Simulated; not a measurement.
# TiSi: how settings move the results

Aim, for TiSi: see how the k-point mesh shifted by half a step moves the results.

Computed with an electronic-structure code (DFT PBE, scalar-relativistic, plane waves, PAW, unless a step's input says otherwise).

1 further run of the same task is left out (set aside as unsound or not needed).

## (1) The starting structure

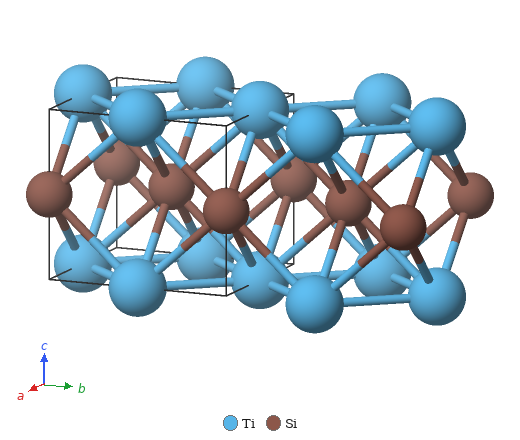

Start, viewed slightly off an axis; titanium blue, silicon brown. 1×2×1 cells are drawn. Atoms on the faces are drawn again on the opposite ones. The cell drawn here is the conventional one.

Structure file:

```
CELL_PARAMETERS angstrom
1.81618 -2.11762 0.00000
1.81618 2.11762 0.00000
0.00000 0.00000 3.80393
ATOMIC_POSITIONS crystal
Ti 0.50000 0.50000 0.00000
Si 0.00000 0.00000 0.50000
```

Source of the structure: the Materials Project (structure only). It is taken as it stands there.

## (2) The base run, which the others are set against

Contents of input.yaml:

```yaml
crystal:
  lattice:
    - [1.816178, -2.117624, 0.0]
    - [1.816178, 2.117624, 0.0]
    - [0.0, 0.0, 3.803934]
  atoms:
    - { symbol: Ti, position: [0.5, 0.5, 0.0] }
    - { symbol: Si, position: [0.0, 0.0, 0.5] }
basis:
  ecutwfc: 420
kpoints:
  mp_grid: { grid: [16, 16, 12] }
hamiltonian:
  xc: pbe
scf:
  occupations: { method: gaussian, width: 0.1 }
output:
  forces: true
  stress: true
  eigenvalues: true
  populations: true
```

Its results, from an earlier run: -1568.2696 eV/atom at zero smearing, pressure 0.03 GPa, largest force 0.000 eV/Å, no gap on the mesh, in 6 SCF cycles and 3 s.

## (3) K-point mesh shifted by half a step: 10×10×8

input.yaml, as its differences from that of step 2:

```diff
@@ -11,3 +11,3 @@
 kpoints:
-  mp_grid: { grid: [16, 16, 12] }
+  mp_grid: { grid: [10, 10, 8], shift: [0.5, 0.5, 0.5] }
 hamiltonian:
@@ -20,2 +20 @@
   eigenvalues: true
-  populations: true
```

The program printed:

```text
Warning: RAYON_NUM_THREADS=2 ignored (pool sized by the plan → 2); use --threads N
Engine: dft, x86_64-unknown-linux-gnu
Pseudopotentials: kind: paw
Pseudopotential: Ti, paw, valence charge 12, recommended cutoff 420 eV (normal), Ti.paw
Pseudopotential: Si, paw, valence charge 4, recommended cutoff 420 eV (normal), Si.paw
Functional definition: PBE
  parameter kappa = 0.804
  parameter beta = 0.06672455060314922
  exchange = pbe_x(kappa = kappa, mu = beta*pi^2/3)
  correlation = pbe_c(beta = beta)
Crystal: 2 atoms, lattice volume = 29.260 Å³
Basis set: ecut = 420 eV, 573 PW (Γ), exchange–correlation on 40×40×54 points (8 copies of the dense FFT grid, shifted against one another)
Bands: 12, of which v1, the nominal top of the filled ones, is band 8 counted from 1 (7 counted from 0)
Symmetry: 8 space group operations
Space group: Cmmm (ITA 65), of the structure as read, at distance tolerance 3.1e-5 Å
k-points: 120 of 800
Non-local potential: Ti, projectors of the file, l = 0: 3, l = 1: 2, l = 2: 3, l = 3: 1
Non-local potential: Si, projectors of the file, l = 0: 2, l = 1: 2, l = 2: 2
PAW form: soft (Blöchl's): semilocal exchange-correlation on the pseudo side does not see the compensation charge
PAW one-centre angular grid: Ti, 590 points (default); XC on 64 Gauss nodes
PAW one-centre angular grid: Si, 110 points (default); XC on 64 Gauss nodes
Initial density: superposition of atomic densities (neutral atoms: chi_scale 0, normalization atom), corrected by the library's trained network
Initial wavefunctions: pseudopotential atomic-orbital guess
Functional: x = pbe(κ = 0.804, μ = 0.2195149727645171), c = pbe(β = 0.06672455060314922)
SCF iter   1: F=—  HF=-3136.542118 eV  |F-HF|=—  |Δ(HF+E_count)|=         —  Δρ=4.27e-3  dr2=4.42e-3  ethr=1.77e-3  ⟨swp⟩=5.0  Hψ=7631  notcnv=0
preconditioner: auto → none  [metal: Δε(μ)=0.021 eV  Ē_g=6.198 eV  σ=0.100 eV  W_gap=0.12  n_scr=6 (ndim 8)  ℏωp=19.4 eV  f_vac=0.000  D(μ)=1.21/eV (n_scr^D=6)  sad-step TF]
SCF iter   2: F=—  HF=-3136.541316 eV  |F-HF|=—  |Δ(HF+E_count)|=   8.02e-4  Δρ=2.45e-3  dr2=1.85e-3  ethr=2.76e-5  ⟨swp⟩=1.0  Hψ=2400  notcnv=0
SCF iter   3: F=—  HF=-3136.541067 eV  |F-HF|=—  |Δ(HF+E_count)|=   2.49e-4  Δρ=3.03e-4  dr2=4.86e-5  ethr=1.16e-5  ⟨swp⟩=2.2  Hψ=1776  notcnv=0
SCF iter   4: F=—  HF=-3136.541011 eV  |F-HF|=—  |Δ(HF+E_count)|=   5.57e-5  Δρ=7.34e-5  dr2=1.12e-6  ethr=3.04e-7  ⟨swp⟩=2.0  Hψ=1898  notcnv=0
iter 5 did not close the SCF: its close was put off for the readings that it lacked (scf_convergence_deferred on its scf_iter line)
SCF iter   5: F=-3136.541011 eV  HF=-3136.541011 eV  |F-HF|=2.69e-8  |Δ(HF+E_count)|=   1.49e-7  Δρ=1.60e-5  dr2=5.55e-8  ethr=7.03e-9  ⟨swp⟩=2.9  Hψ=2367  notcnv=0
SCF iter   6: F=-3136.541011 eV  HF=-3136.541011 eV  |F-HF|=6.12e-10  |Δ(HF+E_count)|=   3.12e-9  Δρ=2.63e-6  dr2=8.86e-10  ethr=3.47e-10  ⟨swp⟩=1.8  Hψ=4504  notcnv=0
SCF 1 converged in 6 iterations: F = -3136.541011 eV  dr2 = 8.86e-10
SCF converged after 6 iterations
Free energy (F): -3136.541011 eV
Harris-Foulkes:  -3136.541011 eV  (|F-HF|=6.12e-10)
Internal energy: -3136.534766 eV  (E = F + TS)
E sigma→0 (E₀):  -3136.537889 eV
Entropy (-TS):   -0.006245 eV (-3.122 meV/atom)
Fermi energy:    13.379625 eV
--- Per-component energies (eV) ---
  E_band       = -128.548227
  E_kinetic    = 316.706079
  E_local      = -958.663353  (includes V_loc(G=0)·N_el)
  E_nonlocal   = 33.856209
  E_hartree    = 412.568862
  E_xc         = -154.708475
  E_vxc        = -171.499165  (∫ρ·V_xc dr)
  E_paw        = -1560.756778  (= ΣΔE_a)
  E_vpaw       = -174.086099  (= ΣTr[D̂ρ^β])
  E_aug_tail   = 0.000146  (compensation charges beyond the density's cutoff)
  E_ewald      = -1225.537457
  E_smearing   = -0.006245  (= −TS)
  E_closure    = -0.000000  (closes the sum)
  Σ components = -3136.541011   (vs F -3136.541011, Δ=0.00e0)
--- Forces (eV/Å), atoms counted from 1 ---
  atom   1  Ti     0.00000000     0.00000000     0.00000000
  atom   2  Si     0.00000000     0.00000000     0.00000000
  max |Σ_I F_I| component: 1.28e-29 eV/Å
--- Stress (GPa, compression-positive) ---
        0.536980       0.000000       0.000000
        0.000000      -0.459820       0.000000
        0.000000       0.000000      -0.015560
  P = ⅓ Tr σ = 0.0205 GPa (0.205 kbar)
--- Band table (eV; the first three rows and the last of 120) ---
  k-point 0: bands = ["-43.3092", "-19.7238", "-19.3282", "-19.2315", "1.8012", "10.6395", "11.9354", "12.2138", "15.2122", "15.5753", "16.2409", "18.2288"]
  k-point 1: bands = ["-43.3087", "-19.7352", "-19.3276", "-19.2311", "2.0812", "9.3086", "12.3005", "12.7758", "14.8347", "15.3104", "16.2661", "19.0090"]
  k-point 2: bands = ["-43.3080", "-19.7512", "-19.3268", "-19.2305", "2.5605", "8.0194", "12.4345", "13.3849", "14.4133", "14.9913", "16.2971", "19.4083"]
  k-point 119: bands = ["-43.1805", "-19.7557", "-19.6770", "-19.6225", "7.9142", "9.4941", "10.1080", "11.1062", "14.8812", "15.5163", "16.3994", "16.9646"]
```

Wall time 0.67 s (2 threads of an x86-64 CPU, shared host); peak memory 0.39 GiB.

This run gives -1568.2689 eV/atom at zero smearing, pressure 0.02 GPa and no gap on the mesh.

## (4) K-point mesh shifted by half a step set to 12×12×10

input.yaml, as its differences from that of step 3:

```diff
@@ -11,3 +11,3 @@
 kpoints:
-  mp_grid: { grid: [10, 10, 8], shift: [0.5, 0.5, 0.5] }
+  mp_grid: { grid: [12, 12, 10], shift: [0.5, 0.5, 0.5] }
 hamiltonian:
```

The program printed:

```text
Warning: RAYON_NUM_THREADS=2 ignored (pool sized by the plan → 2); use --threads N
[... 9 set-up lines as earlier in the session ...]
Crystal: 2 atoms, lattice volume = 29.260 Å³
Basis set: ecut = 420 eV, 573 PW (Γ), exchange–correlation on 40×40×54 points (8 copies of the dense FFT grid, shifted against one another)
Bands: 12, of which v1, the nominal top of the filled ones, is band 8 counted from 1 (7 counted from 0)
[... 2 set-up lines as earlier in the session ...]
k-points: 210 of 1440
[... 8 set-up lines as earlier in the session ...]
SCF iter   1: F=—  HF=-3136.543084 eV  |F-HF|=—  |Δ(HF+E_count)|=         —  Δρ=4.27e-3  dr2=3.34e-3  ethr=1.77e-3  ⟨swp⟩=5.0  Hψ=13404  notcnv=0
preconditioner: auto → none  [metal: Δε(μ)=0.003 eV  Ē_g=6.206 eV  σ=0.100 eV  W_gap=0.02  n_scr=6 (ndim 8)  ℏωp=19.4 eV  f_vac=0.000  D(μ)=1.17/eV (n_scr^D=6)  sad-step TF]
SCF iter   2: F=—  HF=-3136.542263 eV  |F-HF|=—  |Δ(HF+E_count)|=   8.21e-4  Δρ=2.25e-3  dr2=1.07e-3  ethr=2.09e-5  ⟨swp⟩=1.3  Hψ=4379  notcnv=0
SCF iter   3: F=—  HF=-3136.542140 eV  |F-HF|=—  |Δ(HF+E_count)|=   1.23e-4  Δρ=2.12e-4  dr2=1.67e-5  ethr=6.66e-6  ⟨swp⟩=2.4  Hψ=3638  notcnv=0
SCF iter   4: F=—  HF=-3136.542094 eV  |F-HF|=—  |Δ(HF+E_count)|=   4.60e-5  Δρ=6.04e-5  dr2=1.91e-6  ethr=1.05e-7  ⟨swp⟩=2.0  Hψ=3370  notcnv=0
iter 5 did not close the SCF: its close was put off for the readings that it lacked (scf_convergence_deferred on its scf_iter line)
SCF iter   5: F=-3136.542093 eV  HF=-3136.542093 eV  |F-HF|=2.46e-8  |Δ(HF+E_count)|=   4.57e-7  Δρ=1.09e-5  dr2=3.72e-8  ethr=1.19e-8  ⟨swp⟩=2.2  Hψ=3254  notcnv=0
SCF iter   6: F=-3136.542093 eV  HF=-3136.542093 eV  |F-HF|=1.28e-10  |Δ(HF+E_count)|=  2.82e-11  Δρ=1.97e-6  dr2=7.34e-10  ethr=2.32e-10  ⟨swp⟩=2.0  Hψ=8155  notcnv=0
SCF 1 converged in 6 iterations: F = -3136.542093 eV  dr2 = 7.34e-10
SCF converged after 6 iterations
Free energy (F): -3136.542093 eV
Harris-Foulkes:  -3136.542093 eV  (|F-HF|=1.28e-10)
Internal energy: -3136.536090 eV  (E = F + TS)
E sigma→0 (E₀):  -3136.539092 eV
Entropy (-TS):   -0.006003 eV (-3.001 meV/atom)
Fermi energy:    13.371166 eV
--- Per-component energies (eV) ---
  E_band       = -128.467425
  E_kinetic    = 316.699757
  E_local      = -958.723625  (includes V_loc(G=0)·N_el)
  E_nonlocal   = 33.837146
  E_hartree    = 412.648844
  E_xc         = -154.710540
  E_vxc        = -171.501667  (∫ρ·V_xc dr)
  E_paw        = -1560.750360  (= ΣΔE_a)
  E_vpaw       = -174.076333  (= ΣTr[D̂ρ^β])
  E_aug_tail   = 0.000146  (compensation charges beyond the density's cutoff)
  E_ewald      = -1225.537457
  E_smearing   = -0.006003  (= −TS)
  E_closure    = 0.000000  (closes the sum)
  Σ components = -3136.542093   (vs F -3136.542093, Δ=0.00e0)
--- Forces (eV/Å), atoms counted from 1 ---
  atom   1  Ti     0.00000000     0.00000000     0.00000000
  atom   2  Si     0.00000000     0.00000000     0.00000000
  max |Σ_I F_I| component: 1.26e-29 eV/Å
--- Stress (GPa, compression-positive) ---
        0.263849       0.000000       0.000000
        0.000000      -0.634410       0.000000
        0.000000       0.000000       0.545616
  P = ⅓ Tr σ = 0.0584 GPa (0.584 kbar)
--- Band table (eV; the first three rows and the last of 210) ---
  k-point 0: bands = ["-43.2996", "-19.7233", "-19.3120", "-19.2083", "1.7453", "10.7432", "11.8653", "12.2329", "15.1663", "15.6268", "16.2688", "18.2932"]
  k-point 1: bands = ["-43.2993", "-19.7310", "-19.3116", "-19.2080", "1.9288", "9.7018", "12.2886", "12.5798", "14.9022", "15.4545", "16.2854", "18.8238"]
  k-point 2: bands = ["-43.2987", "-19.7434", "-19.3110", "-19.2075", "2.2654", "8.6134", "12.3836", "13.1486", "14.5595", "15.2108", "16.3093", "19.4261"]
  k-point 209: bands = ["-43.1689", "-19.7404", "-19.6676", "-19.6208", "8.0670", "9.5037", "10.0691", "10.8781", "15.0556", "15.6276", "16.2919", "17.1286"]
```

Run time: 1.1 s. Hardware: 2 threads of an x86-64 CPU, shared host; peak memory 0.42 GiB.

Result: -1568.2695 eV/atom at zero smearing, pressure 0.06 GPa and no gap on the mesh.

## (5) K-point mesh shifted by half a step set to 14×14×10

input.yaml, as its differences from that of step 4:

```diff
@@ -11,3 +11,3 @@
 kpoints:
-  mp_grid: { grid: [12, 12, 10], shift: [0.5, 0.5, 0.5] }
+  mp_grid: { grid: [14, 14, 10], shift: [0.5, 0.5, 0.5] }
 hamiltonian:
```

The program printed:

```text
Warning: RAYON_NUM_THREADS=2 ignored (pool sized by the plan → 2); use --threads N
[... 9 set-up lines as earlier in the session ...]
Crystal: 2 atoms, lattice volume = 29.260 Å³
Basis set: ecut = 420 eV, 573 PW (Γ), exchange–correlation on 40×40×54 points (8 copies of the dense FFT grid, shifted against one another)
Bands: 12, of which v1, the nominal top of the filled ones, is band 8 counted from 1 (7 counted from 0)
[... 2 set-up lines as earlier in the session ...]
k-points: 280 of 1960
[... 8 set-up lines as earlier in the session ...]
SCF iter   1: F=—  HF=-3136.543302 eV  |F-HF|=—  |Δ(HF+E_count)|=         —  Δρ=3.83e-3  dr2=3.00e-3  ethr=1.77e-3  ⟨swp⟩=5.0  Hψ=17881  notcnv=0
preconditioner: auto → none  [metal: Δε(μ)=0.007 eV  Ē_g=6.206 eV  σ=0.100 eV  W_gap=0.04  n_scr=6 (ndim 8)  ℏωp=19.4 eV  f_vac=0.000  D(μ)=1.20/eV (n_scr^D=6)  sad-step TF]
SCF iter   2: F=—  HF=-3136.542771 eV  |F-HF|=—  |Δ(HF+E_count)|=   5.31e-4  Δρ=2.17e-3  dr2=1.17e-3  ethr=1.88e-5  ⟨swp⟩=1.2  Hψ=5753  notcnv=0
SCF iter   3: F=—  HF=-3136.542681 eV  |F-HF|=—  |Δ(HF+E_count)|=   9.02e-5  Δρ=2.49e-4  dr2=3.47e-5  ethr=7.34e-6  ⟨swp⟩=2.2  Hψ=4290  notcnv=0
SCF iter   4: F=—  HF=-3136.542628 eV  |F-HF|=—  |Δ(HF+E_count)|=   5.26e-5  Δρ=6.27e-5  dr2=7.85e-7  ethr=2.17e-7  ⟨swp⟩=2.0  Hψ=4422  notcnv=0
iter 5 did not close the SCF: its close was put off for the readings that it lacked (scf_convergence_deferred on its scf_iter line)
SCF iter   5: F=-3136.542628 eV  HF=-3136.542628 eV  |F-HF|=2.81e-8  |Δ(HF+E_count)|=   3.03e-8  Δρ=1.42e-5  dr2=4.81e-8  ethr=4.91e-9  ⟨swp⟩=2.6  Hψ=5355  notcnv=0
SCF iter   6: F=-3136.542628 eV  HF=-3136.542628 eV  |F-HF|=2.14e-10  |Δ(HF+E_count)|=   1.11e-9  Δρ=2.36e-6  dr2=1.03e-9  ethr=3.01e-10  ⟨swp⟩=1.8  Hψ=10391  notcnv=0
the search or the solves at the SCF's close seem to have found levels that the self-consistency loop had missed (the run counts 1). By its estimate they hold under 1e-12 electrons; where the run keeps them, the occupations were computed again with them
SCF 1 converged in 6 iterations: F = -3136.542628 eV  dr2 = 1.03e-9
SCF converged after 6 iterations
Free energy (F): -3136.542628 eV
Harris-Foulkes:  -3136.542628 eV  (|F-HF|=2.14e-10)
Internal energy: -3136.536663 eV  (E = F + TS)
E sigma→0 (E₀):  -3136.539646 eV
Entropy (-TS):   -0.005965 eV (-2.982 meV/atom)
Fermi energy:    13.376067 eV
--- Per-component energies (eV) ---
  E_band       = -128.472919
  E_kinetic    = 316.707735
  E_local      = -958.743449  (includes V_loc(G=0)·N_el)
  E_nonlocal   = 33.852789
  E_hartree    = 412.649538
  E_xc         = -154.706830
  E_vxc        = -171.497060  (∫ρ·V_xc dr)
  E_paw        = -1560.759135  (= ΣΔE_a)
  E_vpaw       = -174.092585  (= ΣTr[D̂ρ^β])
  E_aug_tail   = 0.000146  (compensation charges beyond the density's cutoff)
  E_ewald      = -1225.537457
  E_smearing   = -0.005965  (= −TS)
  E_closure    = 0.000000  (closes the sum)
  Σ components = -3136.542628   (vs F -3136.542628, Δ=0.00e0)
--- Forces (eV/Å), atoms counted from 1 ---
  atom   1  Ti     0.00000000     0.00000000     0.00000000
  atom   2  Si     0.00000000     0.00000000     0.00000000
  max |Σ_I F_I| component: 0.00e0 eV/Å
--- Stress (GPa, compression-positive) ---
       -0.038892       0.000000       0.000000
        0.000000      -0.679268       0.000000
        0.000000       0.000000       0.562936
  P = ⅓ Tr σ = -0.0517 GPa (-0.517 kbar)
--- Band table (eV; the first three rows and the last of 280) ---
  k-point 0: bands = ["-43.3011", "-19.7146", "-19.3178", "-19.2103", "1.7277", "10.7304", "11.8807", "12.2303", "15.1237", "15.6465", "16.2671", "18.3735"]
  k-point 1: bands = ["-43.3007", "-19.7223", "-19.3174", "-19.2100", "1.9120", "9.6866", "12.2846", "12.6015", "14.8634", "15.4823", "16.2828", "18.9028"]
  k-point 2: bands = ["-43.3002", "-19.7347", "-19.3168", "-19.2095", "2.2505", "8.5934", "12.3769", "13.1783", "14.5260", "15.2499", "16.3063", "19.5671"]
  k-point 279: bands = ["-43.1690", "-19.7475", "-19.6777", "-19.6106", "8.1743", "9.4755", "10.0612", "10.7774", "15.0929", "15.6563", "16.3276", "17.2001"]
```

It took 1.8 s on 2 threads of an x86-64 CPU, shared host; peak memory 0.45 GiB.

Read-out: -1568.2698 eV/atom at zero smearing, pressure -0.05 GPa and no gap on the mesh.

## (6) Summary: the k-point mesh shifted by half a step

Energies are per atom, extrapolated to zero smearing, and count from the base run (16×16×12 mesh through Γ, Gaussian smearing of 0.1 eV). Pressure is positive in compression.

```
shifted mesh  ΔE (meV/atom)  pressure (GPa)  irreducible points  SCF cycles  CPU time
     10×10×8           0.67            0.02                 120           6     1.2 s
    12×12×10           0.06            0.06                 210           6       2 s
    14×14×10          -0.21           -0.05                 280           6     3.4 s
```

Times: CPU seconds on a shared machine, a rough guide.

## (7) Results

| quantity | value |
| --- | --- |
| largest energy shift, k-point mesh shifted by half a step | 0.67 meV/atom at 10×10×8 |

**Reading.** The densest shifted mesh lands 0.21 meV/atom from the base run.
